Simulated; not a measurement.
AlNi3: single-point calculation

AlNi3 (Pm-3m, 8 atoms in the cell), computed with DFT, PBE, dispersion d3bj, plane waves, PAW, spin-polarised.

The structure derives from a Materials Project entry. Figures and captions count atoms from 1; the log counts them from 0 in places.

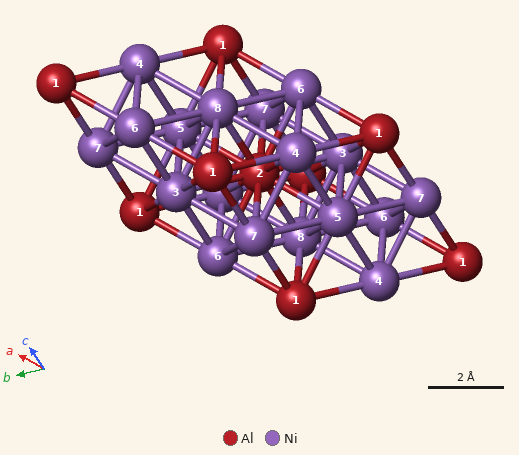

**Figure 1.** The input geometry (ball-and-stick view of the cell of the calculation, seen at an oblique angle; atoms are numbered from 1 in the order of the input).

Input
```yaml
crystal:
  lattice:
    - [-3.567156866, 3.567156866, 0.0]
    - [0.0, 3.567156866, -3.567156866]
    - [-3.567156866, 0.0, -3.567156866]
  atoms:
    - { symbol: Al, position: [0.0, 0.0, 0.0] }
    - { symbol: Al, position: [0.5, 0.5, 0.5] }
    - { symbol: Ni, position: [0.5, 0.0, 0.5], spin: 0.3 }
    - { symbol: Ni, position: [0.0, 0.5, 0.0], spin: 0.3 }
    - { symbol: Ni, position: [0.0, 0.5, 0.5], spin: 0.3 }
    - { symbol: Ni, position: [0.5, 0.0, 0.0], spin: 0.3 }
    - { symbol: Ni, position: [0.0, 0.0, 0.5], spin: 0.3 }
    - { symbol: Ni, position: [0.5, 0.5, 0.0], spin: 0.3 }
basis:
  ecutwfc: 420
kpoints:
  mp_grid: { grid: [8, 8, 8] }
hamiltonian:
  xc: pbe
  dispersion: d3bj
scf:
  occupations: { method: gaussian, width: 0.1 }
  initial_density: { chi_scale: 0.3 }
output:
  forces: true
  eigenvalues: true
  stress: true
magnetization:
  spin_polarized: true
```

Command:
```bash
dft run input.yaml --threads 1 --pin off --max-ram 2560MiB --backend cpu --events-out ev --progress --plain --runs-dir out
```

The program's output
```
Engine: dft, aarch64-unknown-linux-gnu
Pseudopotentials: kind: paw
Pseudopotential: Al, paw, valence charge 3, recommended cutoff 420 eV (normal), Al.paw
Pseudopotential: Ni, paw, valence charge 18, recommended cutoff 420 eV (normal), Ni.paw
Functional definition: PBE
  parameter kappa = 0.804
  parameter beta = 0.06672455060314922
  exchange = pbe_x(kappa = kappa, mu = beta*pi^2/3)
  correlation = pbe_c(beta = beta)
Crystal: 8 atoms, lattice volume = 90.781 Å³
Basis set: ecut = 420 eV, 1807 PW (Γ), exchange–correlation on 72×72×72 points (8 copies of the dense FFT grid, shifted against one another)
Bands: 70, of which v1, the nominal top of the filled ones, is band 57 counted from 1 (56 counted from 0)
Symmetry: 96 space group operations
Space group: Pm-3m (ITA 221), of the structure as read, at distance tolerance 4.5e-5 Å
Magnetic group: BNS 221.92 (UNI 1594), of the structure as read, at distance tolerance 4.5e-5 Å
k-points: 29 of 512
Non-local potential: Al, projectors of the file, l = 0: 2, l = 1: 2, l = 2: 1
Non-local potential: Ni, projectors of the file, l = 0: 3, l = 1: 2, l = 2: 3, l = 3: 1
PAW form: soft (Blöchl's): semilocal exchange-correlation on the pseudo side does not see the compensation charge
PAW one-centre angular grid: Al, 110 points (default); XC on 64 Gauss nodes
PAW one-centre angular grid: Ni, 590 points (default); XC on 64 Gauss nodes
Initial density: superposition of atomic densities (chi_scale 0.3, normalization cell)
Starting moments: Σ|m| = 1.8 μB on 6 of 8 sites
Initial wavefunctions: pseudopotential atomic-orbital guess
Functional: x = pbe(κ = 0.804, μ = 0.2195149727645171), c = pbe(β = 0.06672455060314922)
iter 1 solved again at ethr=2.75e-3 eV; its pass at ethr=3.10e-3 eV (dr2=3.14e0 eV) is discarded
SCF iter   1: F=—  HF=-36114.519168 eV  |F-HF|=—  |Δ(HF+E_count)|=         —  Δρ=4.43e-2 (↑3.69e-2 ↓4.43e-2)  dr2=3.16e0  dr2_m=3.03e-2  M=1.472 μB ∫|m|=1.736 μB  β_m=0.30  ethr=2.75e-3  ⟨swp⟩=1.6  Hψ=18435  notcnv=0
Mixer restart at iter 1: flushing history
preconditioner: auto → Kerker (q_TF=auto, 2.834 Å⁻¹)  [metal: Δε(μ)=0.003 eV  Ē_g=6.931 eV  σ=0.100 eV  W_gap=0.02  n_scr=26 (ndim 8)  ℏωp=31.7 eV  f_vac=0.000  D(μ)=7.33/eV (n_scr^D=64)]
spin=Collinear: Kerker preconditioning applied to the charge; magnetization (m = ρ↑ − ρ↓) channel mixes plain (no charge-response kernel on spin).
SCF iter   2: F=—  HF=-36114.118127 eV  |F-HF|=—  |Δ(HF+E_count)|=   4.01e-1  Δρ=2.53e-2 (↑2.53e-2 ↓1.86e-2)  dr2=8.20e-1  dr2_m=1.00e-1  M=1.822 μB ∫|m|=2.110 μB  β_m=0.29  ethr=2.75e-3  ⟨swp⟩=2.1  Hψ=6366  notcnv=0
SCF iter   3: F=—  HF=-36116.063258 eV  |F-HF|=—  |Δ(HF+E_count)|=    1.95e0  Δρ=2.12e-2 (↑2.12e-2 ↓1.51e-2)  dr2=7.69e-1  dr2_m=5.95e-2  M=1.793 μB ∫|m|=2.110 μB  β_m=0.38  ethr=7.19e-4  ⟨swp⟩=2.0  Hψ=5055  notcnv=0  defer=345
SCF iter   4: F=—  HF=-36118.840056 eV  |F-HF|=—  |Δ(HF+E_count)|=    2.78e0  Δρ=1.78e-2 (↑1.78e-2 ↓1.40e-2)  dr2=8.44e-1  dr2_m=1.10e-2  M=1.693 μB ∫|m|=2.043 μB  β_m=0.44  ethr=6.75e-4  ⟨swp⟩=2.4  Hψ=5941  notcnv=0  defer=344
SCF iter   5: F=—  HF=-36119.978094 eV  |F-HF|=—  |Δ(HF+E_count)|=    1.14e0  Δρ=7.14e-3 (↑6.19e-3 ↓7.14e-3)  dr2=1.37e-1  dr2_m=1.60e-2  M=1.660 μB ∫|m|=2.013 μB  β_m=0.61  ethr=6.75e-4  ⟨swp⟩=2.2  Hψ=6489  notcnv=0  defer=357
SCF iter   6: F=—  HF=-36120.411905 eV  |F-HF|=—  |Δ(HF+E_count)|=   4.34e-1  Δρ=5.14e-3 (↑5.14e-3 ↓3.96e-3)  dr2=3.51e-2  dr2_m=5.50e-4  M=1.512 μB ∫|m|=1.894 μB  β_m=0.80  ethr=1.20e-4  ⟨swp⟩=2.7  Hψ=6757  notcnv=0  defer=360
SCF iter   7: F=—  HF=-36120.435097 eV  |F-HF|=—  |Δ(HF+E_count)|=   2.32e-2  Δρ=2.18e-3 (↑2.18e-3 ↓1.96e-3)  dr2=8.80e-3  dr2_m=1.19e-5  M=1.547 μB ∫|m|=1.929 μB  β_m=0.90  ethr=3.08e-5  ⟨swp⟩=2.0  Hψ=6423  notcnv=0  defer=360
SCF iter   8: F=—  HF=-36120.436182 eV  |F-HF|=—  |Δ(HF+E_count)|=   1.09e-3  Δρ=1.10e-3 (↑1.10e-3 ↓7.92e-4)  dr2=2.35e-3  dr2_m=2.15e-5  M=1.553 μB ∫|m|=1.935 μB  β_m=0.93  ethr=7.72e-6  ⟨swp⟩=2.5  Hψ=5766  notcnv=0  defer=360
SCF iter   9: F=—  HF=-36120.436796 eV  |F-HF|=—  |Δ(HF+E_count)|=   6.14e-4  Δρ=4.42e-4 (↑4.42e-4 ↓1.15e-4)  dr2=1.86e-4  dr2_m=2.60e-5  M=1.554 μB ∫|m|=1.936 μB  β_m=0.97  ethr=2.06e-6  ⟨swp⟩=2.0  Hψ=5457  notcnv=0  defer=360
SCF iter  10: F=—  HF=-36120.436786 eV  |F-HF|=—  |Δ(HF+E_count)|=   1.00e-5  Δρ=4.19e-4 (↑1.91e-4 ↓4.19e-4)  dr2=2.30e-4  dr2_m=1.17e-5  M=1.553 μB ∫|m|=1.934 μB  β_m=0.97  ethr=1.64e-7  ⟨swp⟩=2.3  Hψ=6724  notcnv=0  defer=360
SCF iter  11: F=—  HF=-36120.436800 eV  |F-HF|=—  |Δ(HF+E_count)|=   1.38e-5  Δρ=7.73e-5 (↑5.48e-5 ↓7.73e-5)  dr2=1.08e-5  dr2_m=1.13e-7  M=1.553 μB ∫|m|=1.933 μB  β_m=0.98  ethr=1.64e-7  ⟨swp⟩=2.0  Hψ=5518  notcnv=0  defer=360
SCF iter  12: F=—  HF=-36120.436804 eV  |F-HF|=—  |Δ(HF+E_count)|=   4.20e-6  Δρ=2.19e-6 (↑1.39e-6 ↓2.19e-6)  dr2=6.80e-9  dr2_m=2.82e-10  M=1.553 μB ∫|m|=1.933 μB  β_m=0.99  ethr=9.47e-9  ⟨swp⟩=2.0  Hψ=5660  notcnv=0  defer=360
SCF iter  13: F=-36120.436804 eV  HF=-36120.436804 eV  |F-HF|=6.62e-10  |Δ(HF+E_count)|=   8.09e-9  Δρ=6.26e-7 (↑4.54e-7 ↓6.26e-7)  dr2=7.26e-10  dr2_m=1.03e-11  M=1.553 μB ∫|m|=1.933 μB  ethr=5.96e-12  ⟨swp⟩=8.0  Hψ=17938  notcnv=0
SCF 1 converged in 13 iterations: F = -36120.436804 eV  dr2 = 7.26e-10
  greatest PAW one-centre occupation: 1.001 electrons in one spin orbital (limit 2), on the Ni atom at site 5 (counted from 0), in its partial waves of l = 1
```

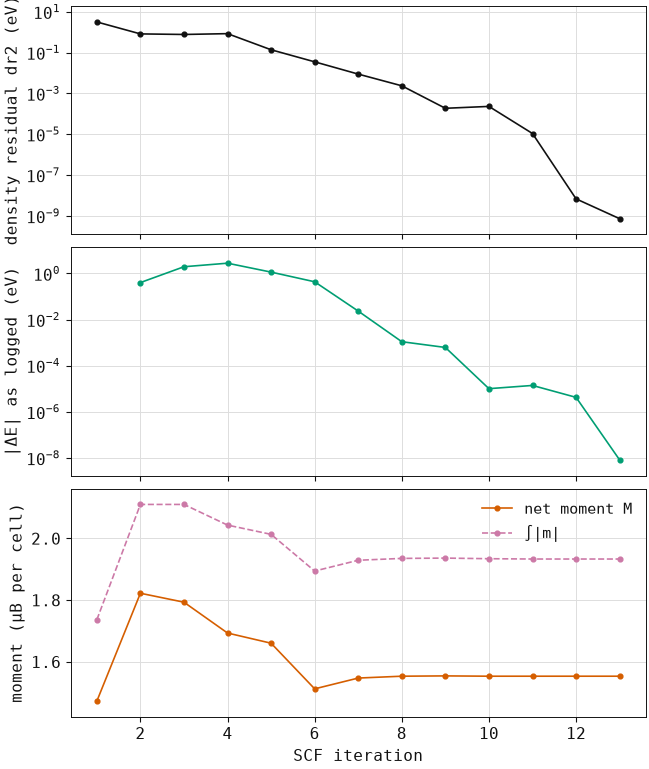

**Figure 2.** Convergence of the self-consistent field: density residual dr2, size of the energy change and magnetic moment against the SCF iteration. The residual falls almost steadily, with no more than small rises. The net moment goes from 1.5 to 1.6 μB per cell.

```
SCF converged after 13 iterations
Magnetization: 1.5527 μB (57.7763 up, 56.2237 down)
Absolute magnetization: 1.9338 μB (∫|ρ↑−ρ↓|, with the PAW one-centre terms)
Spin contamination: 0.0246 ħ² per cell (⟨S²⟩ above its minimum at these occupations)
Per-site moments (μB) at R_I (Å): [(-0.01658855665360836, 1.0404738339207105), (-0.01658855665360836, 1.0404738339207105), (0.2867431258953276, 1.0404738339207105), (0.2867431258953276, 1.0404738339207105), (0.2867431258953273, 1.0404738339207105), (0.2867431258953273, 1.0404738339207105), (0.28674312589532736, 1.0404738339207105), (0.28674312589532736, 1.0404738339207105)]
Free energy (F): -36120.436804 eV
Harris-Foulkes:  -36120.436804 eV  (|F-HF|=6.62e-10)
Internal energy: -36120.404436 eV  (E = F + TS)
E sigma→0 (E₀):  -36120.420620 eV
Entropy (-TS):   -0.032368 eV (-4.046 meV/atom)
Fermi energy:    15.733012 eV
--- Per-component energies (eV) ---
  E_band       = -1878.004348
  E_kinetic    = 1752.262931
  E_local      = -24072.358178  (includes V_loc(G=0)·N_el)
  E_nonlocal   = 3835.609447
  E_hartree    = 10247.757849
  E_xc         = -592.596023
  E_vxc        = -719.733705  (∫ρ·V_xc dr)
  E_paw        = -10718.496523  (= ΣΔE_a)
  E_vpaw       = -3169.298861  (= ΣTr[D̂ρ^β])
  E_aug_tail   = 0.002828  (compensation charges beyond the density's cutoff)
  E_ewald      = -16568.946471
  E_disp       = -3.640295  (pairwise vdW)
  E_smearing   = -0.032368  (= −TS)
  E_closure    = 0.000000  (closes the sum)
  Σ components = -36120.436804   (vs F -36120.436804, Δ=0.00e0)
--- Forces (eV/Å), atoms counted from 1 ---
  atom   1  Al     0.00000000    -0.00000000     0.00000000
  atom   2  Al     0.00000000    -0.00000000    -0.00000000
  atom   3  Ni    -0.00000000     0.00000000     0.00000000
  atom   4  Ni    -0.00000000    -0.00000000     0.00000000
  atom   5  Ni    -0.00000000     0.00000000    -0.00000000
  atom   6  Ni    -0.00000000    -0.00000000     0.00000000
  atom   7  Ni    -0.00000000    -0.00000000    -0.00000000
  atom   8  Ni    -0.00000000    -0.00000000    -0.00000000
  max |Σ_I F_I| component: 6.14e-28 eV/Å
--- Stress (GPa, compression-positive) ---
       -6.646111      -0.000000      -0.000000
        0.000000      -6.646111      -0.000000
       -0.000000      -0.000000      -6.646111
  P = ⅓ Tr σ = -6.6461 GPa (-66.461 kbar)
--- Band table (eV; the first three rows and the last of 58) ---
  k-point 0 ↑: bands = ["-87.4133", "-87.3945", "-87.3945", "-87.3945", "-87.3852", "-87.3852", "-47.8936", "-47.8577", "-47.8577", "-47.8577", "-47.8481", "-47.8481", "-47.8481", "-47.7827", "-47.7827", "-47.7827", "-47.7384", "-47.7384", "-47.7384", "-47.7319", "-47.7319", "-47.7287", "-47.7287", "-47.7287", "5.7571", "10.0991", "11.4132", "11.7496", "11.7496", "11.7496", "12.0831", "12.0831", "12.4253", "12.4253", "12.4253", "13.6468", "13.6468", "13.6468", "13.6759", "13.6759", "13.6759", "14.3452", "14.3452", "14.3452", "14.4310", "14.4310", "14.4310", "14.6640", "14.6640", "15.1581", "15.1581", "15.4538", "15.4550", "15.4550", "15.4550", "15.4912", "15.6210", "15.6210", "15.6210", "16.5484", "16.5484", "16.5484", "19.0596", "19.6601", "19.6601", "19.6601", "22.1985", "22.1985", "22.9142", "27.8461"]
  k-point 1 ↑: bands = ["-87.4125", "-87.3952", "-87.3941", "-87.3941", "-87.3856", "-87.3856", "-47.8896", "-47.8581", "-47.8536", "-47.8536", "-47.8462", "-47.8458", "-47.8458", "-47.7842", "-47.7842", "-47.7811", "-47.7413", "-47.7413", "-47.7401", "-47.7343", "-47.7333", "-47.7333", "-47.7294", "-47.7294", "5.8996", "10.0867", "11.4606", "11.5159", "11.7867", "11.7867", "12.0854", "12.0854", "12.4195", "12.4679", "12.4679", "13.4095", "13.4281", "13.4281", "13.6912", "13.6912", "13.7063", "14.1814", "14.3309", "14.3309", "14.4177", "14.4909", "14.4909", "14.7371", "14.7371", "15.1153", "15.1153", "15.2941", "15.2941", "15.3937", "15.4242", "15.4587", "15.5896", "15.6115", "15.6115", "16.5275", "16.7658", "16.7658", "19.2783", "19.7573", "19.7573", "20.4709", "22.5185", "22.5185", "23.2824", "26.8829"]
  k-point 2 ↑: bands = ["-87.4105", "-87.3972", "-87.3931", "-87.3931", "-87.3866", "-87.3866", "-47.8800", "-47.8593", "-47.8427", "-47.8427", "-47.8395", "-47.8395", "-47.8391", "-47.7882", "-47.7882", "-47.7763", "-47.7521", "-47.7521", "-47.7500", "-47.7449", "-47.7343", "-47.7343", "-47.7310", "-47.7310", "6.3213", "9.7986", "11.1406", "11.5845", "11.8810", "11.8810", "12.0862", "12.0862", "12.3947", "12.5896", "12.5896", "13.1391", "13.1700", "13.1700", "13.6315", "13.6315", "13.8044", "13.8795", "13.8898", "14.2569", "14.2569", "14.5257", "14.5257", "14.7535", "14.7535", "14.7901", "14.7901", "15.0478", "15.0478", "15.1799", "15.4692", "15.5524", "15.7126", "16.0756", "16.0756", "16.4668", "17.0082", "17.0082", "19.8400", "20.0972", "20.0972", "22.3863", "23.3990", "23.3990", "24.2746", "25.2370"]
  k-point 28 ↓: bands = ["-87.0399", "-87.0399", "-87.0332", "-87.0332", "-87.0265", "-87.0265", "-47.5093", "-47.5093", "-47.4808", "-47.4808", "-47.4786", "-47.4786", "-47.4697", "-47.4697", "-47.4683", "-47.4683", "-47.4294", "-47.4294", "-47.4093", "-47.4093", "-47.3668", "-47.3668", "-47.3350", "-47.3350", "8.8373", "8.8373", "9.6768", "9.6768", "12.1935", "12.1935", "12.6130", "12.6130", "12.8266", "12.8266", "13.2599", "13.2599", "13.5058", "13.5058", "13.5417", "13.5417", "14.0289", "14.0289", "14.0991", "14.0991", "14.4074", "14.4074", "14.4819", "14.4819", "14.8985", "14.8985", "14.9145", "14.9145", "15.1983", "15.1983", "15.2876", "15.2876", "15.6276", "15.6276", "18.1278", "18.1278", "18.2562", "18.2562", "21.8972", "21.8972", "22.3289", "22.3289", "23.3119", "23.3119", "25.5424", "25.5424"]
```

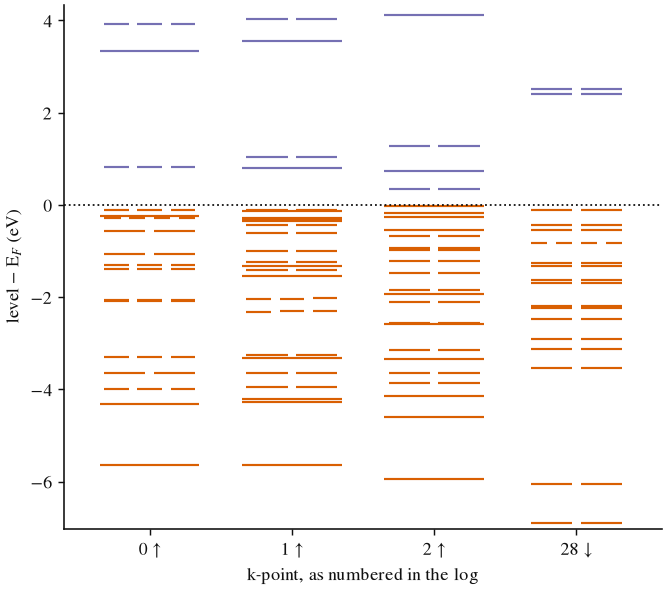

**Figure 3.** Kohn–Sham levels near the Fermi level (dotted) at the few k-points that the log prints; levels within 0.02 eV of each other stand side by side. The system is metallic on the full mesh.

Key numbers

```csv
quantity,value
outcome,converged
space group (tolerance 0.01 Å),Pm-3m (221)
electrons treated,114
free energy,−36120.4368 eV
Fermi energy,15.733 eV
gap on the k-point mesh,none (metallic)
net moment of the cell,1.55 μB
integrated absolute moment,1.93 μB
pressure,−6.65 GPa
largest force (length of the vector),under 0.001 eV/Å
hardware,"1 thread of Arm Neoverse V1, 24 GiB of memory available, shared host"
wall time,40 s
peak memory,0.57 GiB
```

Settings chosen away from the usual ones: hamiltonian.dispersion set to d3bj; scf.initial_density.chi_scale set to 0.3. The cell is under a tension of 6.6 GPa at this level, so it is not at its equilibrium volume.
